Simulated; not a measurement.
**Single-point calculation, with input and output: Ga$_{7}$P$_{8}$**

Ga$_{7}$P$_{8}$ (defect cell, 15 atoms in the cell), computed with DFT, PBE, plane waves, PAW, spin-polarised.

The structure derives from a Materials Project entry. Figures and captions count atoms from 1; the log counts them from 0 in places.

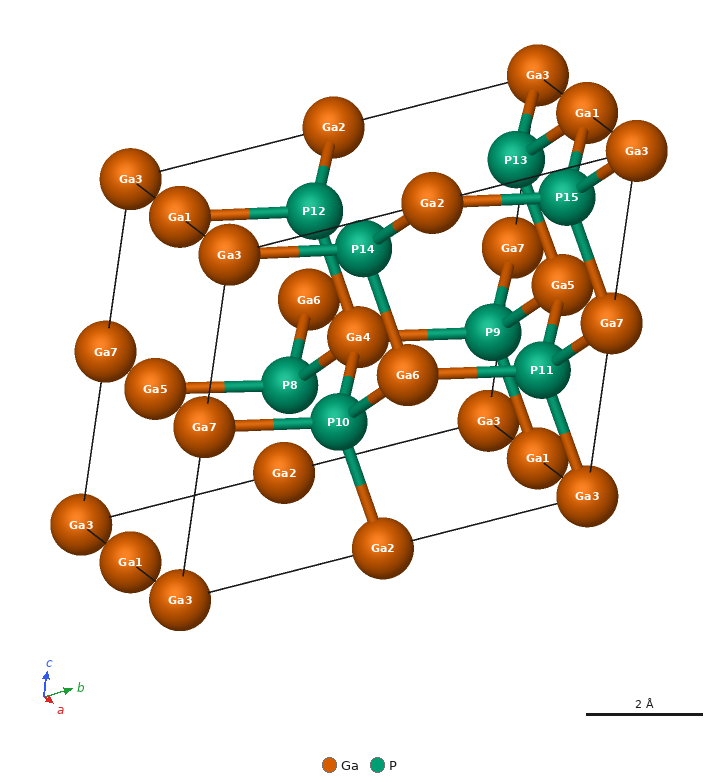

*The structure (ball-and-stick view of the cell of the calculation, seen slightly off an axis; atoms are numbered from 1 in the order of the input). An atom can appear more than once, as a periodic image.*

Near neighbours in the periodic cell (some may lie outside the picture): Ga has 4 P at 2.38 to 2.39 Å; P has 3 Ga at 2.38 Å; P has 4 Ga at 2.39 Å.

### Key numbers

```tsv
quantity	value
outcome	converged
electrons treated	131
free energy	−32528.7235 eV
Fermi energy	5.896 eV
gap on the k-point mesh	none (metallic)
net moment of the cell	0.25 μB
integrated absolute moment	0.28 μB
largest force (length of the vector)	0.019 eV/Å
hardware	4 threads of Oxide Virtual Turin-like (Zen 5), 32 GiB of memory available, shared host
wall time	7.3 s (CPU time 24 s)
peak memory	0.93 GiB
```

### Remarks

Settings chosen away from the usual ones: scf.eigensolver.kind set to davidson. The k-point mesh is coarse for a cell of this size, so the results may not be converged.

### Input
```yaml
crystal:
  lattice:
    - [0.0, 5.5051169764, -5.5051169764]
    - [5.5051169764, 5.5051169764, 0.0]
    - [5.5051169764, 0.0, -5.5051169764]
  atoms:
    - { symbol: Ga, position: [0.4990699641, 0.0009300359, -0.0009300359] }
    - { symbol: Ga, position: [1.0009300359, 0.4990699641, -0.0009300359] }
    - { symbol: Ga, position: [1.0009300359, 0.0009300359, -0.0009300359] }
    - { symbol: Ga, position: [0.4990699641, 0.4990699641, 0.5009300359] }
    - { symbol: Ga, position: [0.4990699641, 0.0009300359, 0.5009300359] }
    - { symbol: Ga, position: [1.0009300359, 0.4990699641, 0.5009300359] }
    - { symbol: Ga, position: [1.0, 0.0, 0.5] }
    - { symbol: P, position: [0.3760519483, 0.3760519483, 0.371844155], spin: 0.25 }
    - { symbol: P, position: [0.3755724221, 0.8748091926, 0.3748091926] }
    - { symbol: P, position: [0.8748091926, 0.3755724221, 0.3748091926] }
    - { symbol: P, position: [0.8748091926, 0.8748091926, 0.3748091926] }
    - { symbol: P, position: [0.3760519483, 0.3760519483, 0.8760519483], spin: 0.25 }
    - { symbol: P, position: [0.3760519483, 0.871844155, 0.8760519483], spin: 0.25 }
    - { symbol: P, position: [0.871844155, 0.3760519483, 0.8760519483], spin: 0.25 }
    - { symbol: P, position: [0.8748091926, 0.8748091926, 0.8755724221] }
  host:
    lattice:
      - [0.0, 2.7525584882, 2.7525584882]
      - [2.7525584882, 0.0, 2.7525584882]
      - [2.7525584882, 2.7525584882, 0.0]
    atoms:
      - { symbol: Ga, position: [0.0, 0.0, 0.0] }
      - { symbol: P, position: [0.25, 0.25, 0.25] }
basis:
  ecutwfc: 420
  xc_grid: 2
kpoints:
  mp_grid: { grid: [2, 2, 2], shift: [0.0, 0.0, 0.0] }
hamiltonian:
  xc: pbe
scf:
  occupations: { method: gaussian, width: 0.01 }
  eigensolver: { kind: davidson }
output:
  forces: true
  eigenvalues: true
magnetization:
  spin_polarized: true
```

Run as:
```bash
dft run input.yaml --threads 4 --pin off --max-ram 10240MiB --backend cpu --events-out ev --progress --plain --runs-dir out
```

### Output
```
Engine: dft, x86_64-unknown-linux-gnu
Pseudopotentials: kind: paw
Pseudopotential: Ga, paw, valence charge 13, recommended cutoff 420 eV (normal), Ga.paw
Pseudopotential: P, paw, valence charge 5, recommended cutoff 420 eV (normal), P.paw
Functional definition: PBE
  parameter kappa = 0.804
  parameter beta = 0.06672455060314922
  exchange = pbe_x(kappa = kappa, mu = beta*pi^2/3)
  correlation = pbe_c(beta = beta)
Crystal: 15 atoms, lattice volume = 333.680 Å³
Basis set: ecut = 420 eV, 6423 PW (Γ), exchange–correlation on 108×108×108 points (8 copies of the dense FFT grid, shifted against one another)
Bands: 81, of which v1, the nominal top of the filled ones, is band 66 counted from 1 (65 counted from 0)
Symmetry: 24 space group operations
Space group: F-43m (ITA 216), of the structure as read, at distance tolerance 6.9e-5 Å
Magnetic group: BNS 216.74 (UNI 1576), of the structure as read, at distance tolerance 6.9e-5 Å
k-points: 3 of 8
Non-local potential: Ga, projectors of the file, l = 0: 2, l = 1: 2, l = 2: 3, l = 3: 1
Non-local potential: P, projectors of the file, l = 0: 2, l = 1: 2, l = 2: 2
PAW form: soft (Blöchl's): semilocal exchange-correlation on the pseudo side does not see the compensation charge
PAW one-centre angular grid: Ga, 590 points (default); XC on 64 Gauss nodes
PAW one-centre angular grid: P, 110 points (default); XC on 64 Gauss nodes
Initial density: superposition of atomic densities (chi_scale 0.1, normalization cell)
Starting moments: Σ|m| = 1 μB on 4 of 15 sites
Initial wavefunctions: pseudopotential atomic-orbital guess
Functional: x = pbe(κ = 0.804, μ = 0.2195149727645171), c = pbe(β = 0.06672455060314922)
iter 1 solved again at ethr=4.57e-3 eV; its pass at ethr=1.00e-1 eV (dr2=5.99e0 eV) is discarded
SCF iter   1: F=—  HF=-32530.208992 eV  |F-HF|=—  |Δ(HF+E_count)|=         —  Δρ=2.11e-2 (↑2.00e-2 ↓2.11e-2)  dr2=6.22e0  dr2_m=1.66e-2  M=0.250 μB ∫|m|=0.390 μB  β_m=0.30  ethr=4.57e-3  ⟨swp⟩=6.8  Hψ=2565  notcnv=0
preconditioner: auto → Resta (q_TF=auto, 2.335 Å⁻¹)  ε∞=4.2  [insulator: Δε(μ)=0.032 eV  Ē_g=12.960 eV  σ=0.010 eV  W_gap=0.66  n_scr=64 (ndim 8)  ℏωp=23.3 eV  f_vac=0.000  D(μ)=38.58/eV (n_scr^D=536)  ε∞_Penn≈4.2]
spin=Collinear: Resta preconditioning applied to the charge; magnetization (m = ρ↑ − ρ↓) channel mixes plain (no charge-response kernel on spin).
SCF iter   2: F=—  HF=-32529.225450 eV  |F-HF|=—  |Δ(HF+E_count)|=   9.84e-1  Δρ=1.53e-2 (↑1.45e-2 ↓1.53e-2)  dr2=2.98e0  dr2_m=8.64e-3  M=0.250 μB ∫|m|=0.367 μB  β_m=0.30  ethr=4.57e-3  ⟨swp⟩=5.7  Hψ=998  notcnv=0
iter 3 solved again at ethr=2.03e-4 eV; its pass at ethr=2.27e-3 eV (dr2=2.66e-1 eV) is discarded
SCF iter   3: F=—  HF=-32528.743705 eV  |F-HF|=—  |Δ(HF+E_count)|=   4.82e-1  Δρ=4.66e-3 (↑4.66e-3 ↓4.64e-3)  dr2=2.72e-1  dr2_m=4.66e-3  M=0.250 μB ∫|m|=0.350 μB  β_m=0.30  ethr=2.03e-4  ⟨swp⟩=7.3  Hψ=2343  notcnv=0  defer=3
SCF iter   4: F=—  HF=-32528.752959 eV  |F-HF|=—  |Δ(HF+E_count)|=   9.25e-3  Δρ=2.58e-3 (↑2.33e-3 ↓2.58e-3)  dr2=8.74e-2  dr2_m=2.55e-3  M=0.250 μB ∫|m|=0.327 μB  β_m=0.30  ethr=2.03e-4  ⟨swp⟩=7.2  Hψ=1567  notcnv=0  defer=4
SCF iter   5: F=—  HF=-32528.715278 eV  |F-HF|=—  |Δ(HF+E_count)|=   3.77e-2  Δρ=1.16e-3 (↑1.16e-3 ↓9.32e-4)  dr2=9.23e-3  dr2_m=1.41e-3  M=0.250 μB ∫|m|=0.314 μB  β_m=0.30  ethr=6.67e-5  ⟨swp⟩=5.2  Hψ=1427  notcnv=0  defer=2
SCF iter   6: F=—  HF=-32528.719171 eV  |F-HF|=—  |Δ(HF+E_count)|=   3.89e-3  Δρ=7.32e-4 (↑7.32e-4 ↓6.16e-4)  dr2=3.16e-3  dr2_m=7.65e-4  M=0.250 μB ∫|m|=0.306 μB  β_m=0.30  ethr=7.05e-6  ⟨swp⟩=6.3  Hψ=1336  notcnv=0  defer=3
SCF iter   7: F=—  HF=-32528.722573 eV  |F-HF|=—  |Δ(HF+E_count)|=   3.40e-3  Δρ=4.83e-4 (↑3.61e-4 ↓4.83e-4)  dr2=6.25e-4  dr2_m=4.27e-4  M=0.250 μB ∫|m|=0.299 μB  β_m=0.30  ethr=2.41e-6  ⟨swp⟩=5.7  Hψ=1322  notcnv=0  defer=7
Mixer restart at iter 7: flushing history
spin-set hold released at iteration 7 (site moments contracting): the magnetisation degrees of freedom join the quasi-Newton model from the next iteration; the mixer history was flushed
SCF iter   8: F=—  HF=-32528.722891 eV  |F-HF|=—  |Δ(HF+E_count)|=   3.19e-4  Δρ=3.56e-4 (↑2.73e-4 ↓3.56e-4)  dr2=3.39e-4  dr2_m=2.34e-4  M=0.250 μB ∫|m|=0.294 μB  β_m=0.65  ethr=4.77e-7  ⟨swp⟩=3.5  Hψ=926  notcnv=0  defer=2
SCF iter   9: F=—  HF=-32528.723494 eV  |F-HF|=—  |Δ(HF+E_count)|=   6.03e-4  Δρ=6.11e-5 (↑6.11e-5 ↓4.10e-5)  dr2=3.05e-5  dr2_m=3.32e-6  M=0.250 μB ∫|m|=0.279 μB  β_m=0.82  ethr=2.59e-7  ⟨swp⟩=5.0  Hψ=1206  notcnv=0  defer=2
SCF iter  10: F=—  HF=-32528.723510 eV  |F-HF|=—  |Δ(HF+E_count)|=   1.60e-5  Δρ=3.11e-5 (↑3.11e-5 ↓2.81e-5)  dr2=6.86e-6  dr2_m=7.76e-7  M=0.250 μB ∫|m|=0.278 μB  β_m=0.75  ethr=2.33e-8  ⟨swp⟩=4.2  Hψ=1508  notcnv=0  defer=2
SCF iter  11: F=—  HF=-32528.723513 eV  |F-HF|=—  |Δ(HF+E_count)|=   2.34e-6  Δρ=1.21e-5 (↑9.89e-6 ↓1.21e-5)  dr2=2.52e-6  dr2_m=4.90e-8  M=0.250 μB ∫|m|=0.277 μB  β_m=0.71  ethr=5.24e-9  ⟨swp⟩=4.2  Hψ=1478  notcnv=0  defer=2
SCF iter  12: F=—  HF=-32528.723513 eV  |F-HF|=—  |Δ(HF+E_count)|=   4.47e-7  Δρ=5.57e-6 (↑5.57e-6 ↓4.53e-6)  dr2=5.90e-7  dr2_m=1.17e-8  M=0.250 μB ∫|m|=0.277 μB  β_m=0.85  ethr=1.92e-9  ⟨swp⟩=3.0  Hψ=1003  notcnv=0
SCF iter  13: F=—  HF=-32528.723513 eV  |F-HF|=—  |Δ(HF+E_count)|=   1.29e-7  Δρ=2.62e-6 (↑2.62e-6 ↓2.47e-6)  dr2=7.50e-8  dr2_m=6.17e-10  M=0.250 μB ∫|m|=0.277 μB  β_m=0.71  ethr=4.50e-10  ⟨swp⟩=4.0  Hψ=1207  notcnv=0
SCF iter  14: F=—  HF=-32528.723513 eV  |F-HF|=—  |Δ(HF+E_count)|=   1.32e-8  Δρ=1.05e-6 (↑9.48e-7 ↓1.05e-6)  dr2=5.69e-9  dr2_m=6.21e-10  M=0.250 μB ∫|m|=0.277 μB  β_m=0.81  ethr=5.72e-11  ⟨swp⟩=4.0  Hψ=1322  notcnv=0
SCF iter  15: F=—  HF=-32528.723513 eV  |F-HF|=—  |Δ(HF+E_count)|=   3.46e-9  Δρ=3.93e-7 (↑3.93e-7 ↓3.16e-7)  dr2=5.80e-10  dr2_m=3.19e-10  M=0.250 μB ∫|m|=0.277 μB  β_m=0.90  ethr=4.35e-12  ⟨swp⟩=4.0  Hψ=1266  notcnv=0
SCF iter  16: F=-32528.723513 eV  HF=-32528.723513 eV  |F-HF|=3.27e-11  |Δ(HF+E_count)|=  7.49e-10  Δρ=1.07e-7 (↑1.07e-7 ↓7.93e-8)  dr2=4.94e-11  dr2_m=1.79e-11  M=0.250 μB ∫|m|=0.277 μB  ethr=1.00e-12  ⟨swp⟩=3.5  Hψ=1063  notcnv=0
SCF 1 converged in 16 iterations: F = -32528.723513 eV  dr2 = 4.94e-11
  Residual-converged pass: ⟨swp⟩=1.5  Hψ=619  notcnv=0  max |occ|·‖R‖ = 6.6e-6 eV (tolerance 6.7e-6 eV)  dr2=4.85e-11  dr2_m=1.82e-11  dr2_onsite=9.93e-12  max |Δocc| = 5.5e-13
  greatest PAW one-centre occupation: 0.994 electrons in one spin orbital (limit 2), on the Ga atom at site 5 (counted from 0), in its partial waves of l = 2
```

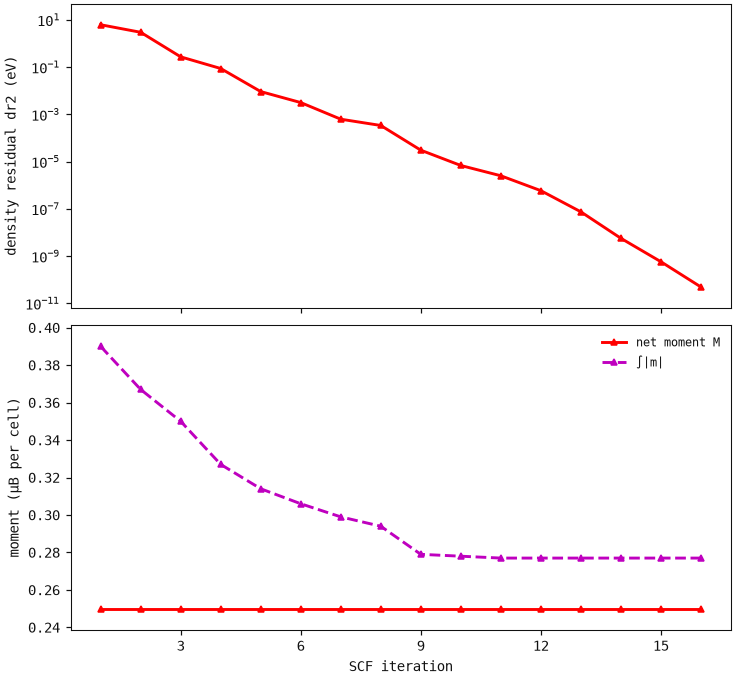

*Convergence of the self-consistent field: density residual dr2 and magnetic moment against the SCF iteration.*

The residual falls at every step. The net moment stays at 0.2 μB per cell.

```
the search or the solves at the SCF's close seem to have found levels that the self-consistency loop had missed (the run counts 1). By its estimate they hold under 1e-12 electrons; where the run keeps them, the occupations were computed again with them
SCF converged after 16 iterations
Magnetization: 0.2500 μB (65.6250 up, 65.3750 down)
Absolute magnetization: 0.2770 μB (∫|ρ↑−ρ↓|, with the PAW one-centre terms)
Spin contamination: 0.0014 ħ² per cell (⟨S²⟩ above its minimum at these occupations)
Per-site moments (μB) at R_I (Å): [(0.0002723804117882693, 0.9836955651598502), (0.00027238041178809854, 0.9836955651598505), (0.0002723804117883575, 0.9836955651598505), (0.000272380411788294, 0.983695565159851), (0.00027238041178821005, 0.9836955651598505), (0.00027238041178802573, 0.9836955651598505), (0.0002582512084527071, 0.9848125349413414), (0.033927625961461615, 0.9836955651598505), (-0.0013661374130400567, 0.9848125349413416), (-0.0013661374130400931, 0.9848125349413416), (-0.001366137413040052, 0.9848125349413414), (0.0339276259614615, 0.9836955651598505), (0.03392762596146181, 0.9836955651598502), (0.03392762596146155, 0.9836955651598505), (-0.00136613741304007, 0.9848125349413417)]
Free energy (F): -32528.723513 eV
Harris-Foulkes:  -32528.723513 eV  (|F-HF|=3.27e-11)
Internal energy: -32528.721585 eV  (E = F + TS)
E sigma→0 (E₀):  -32528.722549 eV
Entropy (-TS):   -0.001928 eV (-0.129 meV/atom)
Fermi energy:    5.895761 eV
--- Per-component energies (eV) ---
  E_band       = -540.610951
  E_kinetic    = 1359.044343
  E_local      = -16549.469940  (includes V_loc(G=0)·N_el)
  E_nonlocal   = 3245.537951
  E_hartree    = 7614.971052
  E_xc         = -967.342684
  E_vxc        = -881.241754  (∫ρ·V_xc dr)
  E_paw        = -18479.835257  (= ΣΔE_a)
  E_vpaw       = -2944.422787  (= ΣTr[D̂ρ^β])
  E_aug_tail   = -0.000618  (compensation charges beyond the density's cutoff)
  E_ewald      = -8751.626432
  E_smearing   = -0.001928  (= −TS)
  E_closure    = -0.000000  (closes the sum)
  Σ components = -32528.723513   (vs F -32528.723513, Δ=0.00e0)
--- Forces (eV/Å), atoms counted from 1 ---
  atom   1  Ga    -0.00000000    -0.00000000     0.01430000
  atom   2  Ga    -0.01430000    -0.00000000    -0.00000000
  atom   3  Ga    -0.00000000     0.01430000     0.00000000
  atom   4  Ga    -0.00000000    -0.01430000    -0.00000000
  atom   5  Ga     0.01430000    -0.00000000     0.00000000
  atom   6  Ga    -0.00000000    -0.00000000    -0.01430000
  atom   7  Ga    -0.00000000    -0.00000000     0.00000000
  atom   8  P     -0.00598307     0.00598307     0.00598307
  atom   9  P      0.01122390    -0.01122390     0.01122390
  atom  10  P     -0.01122390    -0.01122390    -0.01122390
  atom  11  P      0.01122390     0.01122390    -0.01122390
  atom  12  P      0.00598307     0.00598307    -0.00598307
  atom  13  P     -0.00598307    -0.00598307    -0.00598307
  atom  14  P      0.00598307    -0.00598307     0.00598307
  atom  15  P     -0.01122390     0.01122390     0.01122390
  max |Σ_I F_I| component: 6.71e-16 eV/Å
--- Band table (eV; the first three rows and the last of 6) ---
  k-point 0 ↑: bands = ["-8.7192", "-8.7192", "-8.7192", "-8.6991", "-8.6750", "-8.6750", "-8.6750", "-8.6177", "-8.6177", "-8.6177", "-8.6072", "-8.6072", "-8.6010", "-8.6010", "-8.6010", "-8.5878", "-8.5878", "-8.5878", "-8.5666", "-8.5666", "-8.5619", "-8.5619", "-8.5619", "-8.5553", "-8.5385", "-8.5385", "-8.5353", "-8.5353", "-8.5353", "-8.5245", "-8.5211", "-8.5211", "-8.5211", "-8.5119", "-8.5119", "-6.1825", "-4.3432", "-4.3432", "-4.3432", "-4.0096", "-3.4331", "-3.4331", "-3.4331", "-0.6926", "-0.6926", "-0.6206", "-0.3922", "-0.3922", "-0.3922", "2.4312", "3.3560", "3.3560", "3.3560", "3.7002", "3.7002", "3.7002", "4.8541", "4.8541", "4.8541", "4.8622", "4.8622", "5.4307", "5.4307", "5.4307", "6.3271", "6.3271", "6.3271", "7.5118", "7.5402", "7.5402", "7.5402", "7.6728", "7.9212", "7.9212", "8.0247", "8.0247", "8.0247", "10.0580", "10.0580", "10.0580", "10.6671"]
  k-point 1 ↑: bands = ["-8.7089", "-8.7048", "-8.7048", "-8.6933", "-8.6792", "-8.6792", "-8.6657", "-8.6371", "-8.6118", "-8.6118", "-8.6062", "-8.6062", "-8.5952", "-8.5932", "-8.5932", "-8.5856", "-8.5856", "-8.5848", "-8.5828", "-8.5828", "-8.5748", "-8.5550", "-8.5550", "-8.5490", "-8.5490", "-8.5408", "-8.5391", "-8.5391", "-8.5371", "-8.5323", "-8.5313", "-8.5205", "-8.5205", "-8.5166", "-8.5166", "-5.5841", "-5.3419", "-4.0782", "-4.0782", "-4.0322", "-3.9353", "-3.9353", "-3.5519", "-0.0975", "-0.0851", "-0.0851", "0.0436", "0.0436", "1.6683", "2.2065", "2.6375", "2.8087", "2.8087", "2.9874", "2.9874", "3.3800", "3.9614", "3.9860", "3.9860", "4.0035", "4.5462", "4.5462", "4.7005", "5.2992", "5.2992", "6.0554", "6.0554", "8.0015", "8.1424", "8.4054", "8.4054", "8.4366", "8.7704", "8.7704", "10.4893", "10.6552", "10.6552", "10.8083", "10.8083", "10.8150", "10.8809"]
  k-point 2 ↑: bands = ["-8.7040", "-8.7040", "-8.6944", "-8.6911", "-8.6784", "-8.6711", "-8.6711", "-8.6525", "-8.6034", "-8.6026", "-8.6026", "-8.5998", "-8.5974", "-8.5974", "-8.5941", "-8.5941", "-8.5913", "-8.5893", "-8.5864", "-8.5864", "-8.5677", "-8.5582", "-8.5503", "-8.5466", "-8.5450", "-8.5419", "-8.5419", "-8.5407", "-8.5366", "-8.5355", "-8.5255", "-8.5255", "-8.5247", "-8.5238", "-8.5154", "-5.3131", "-5.1743", "-4.5341", "-4.4936", "-4.4936", "-3.9782", "-3.3597", "-3.3597", "-0.5054", "-0.0972", "0.6431", "0.6431", "0.7652", "1.6910", "2.3190", "2.5382", "2.5764", "2.6235", "2.6444", "2.6444", "3.0957", "3.0957", "3.5984", "4.3385", "4.3385", "4.4840", "4.5008", "4.5008", "4.7691", "4.7999", "5.8027", "5.8027", "8.3183", "8.3489", "9.0461", "9.0461", "9.3958", "9.4378", "10.2645", "10.3038", "10.6884", "10.7827", "10.7827", "11.2078", "11.6528", "11.6528"]
  k-point 2 ↓: bands = ["-8.7038", "-8.7038", "-8.6944", "-8.6898", "-8.6780", "-8.6696", "-8.6696", "-8.6517", "-8.6033", "-8.6023", "-8.6023", "-8.5996", "-8.5969", "-8.5969", "-8.5939", "-8.5939", "-8.5908", "-8.5891", "-8.5864", "-8.5864", "-8.5675", "-8.5580", "-8.5501", "-8.5465", "-8.5448", "-8.5417", "-8.5417", "-8.5402", "-8.5365", "-8.5353", "-8.5251", "-8.5251", "-8.5244", "-8.5235", "-8.5150", "-5.2974", "-5.1685", "-4.5118", "-4.4780", "-4.4780", "-3.9392", "-3.3310", "-3.3310", "-0.5016", "-0.0908", "0.6535", "0.6535", "0.7752", "1.7057", "2.3303", "2.5462", "2.5796", "2.6323", "2.6447", "2.6447", "3.1154", "3.1154", "3.6782", "4.3513", "4.3513", "4.5031", "4.5031", "4.5665", "4.7798", "4.8110", "5.8927", "5.8927", "8.3235", "8.3535", "9.0566", "9.0566", "9.4126", "9.4399", "10.2872", "10.3305", "10.6987", "10.7939", "10.7939", "11.2169", "11.6652", "11.6652"]
```

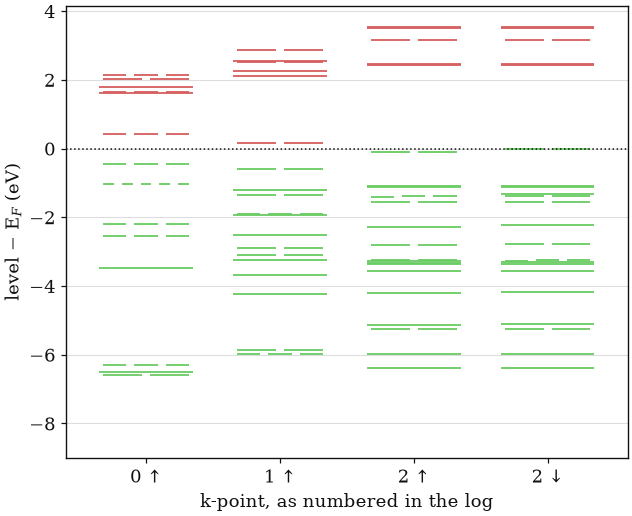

*Kohn–Sham levels near the Fermi level (dotted) at the few k-points that the log prints; levels within 0.02 eV of each other stand side by side.*

The system is metallic on the full mesh.
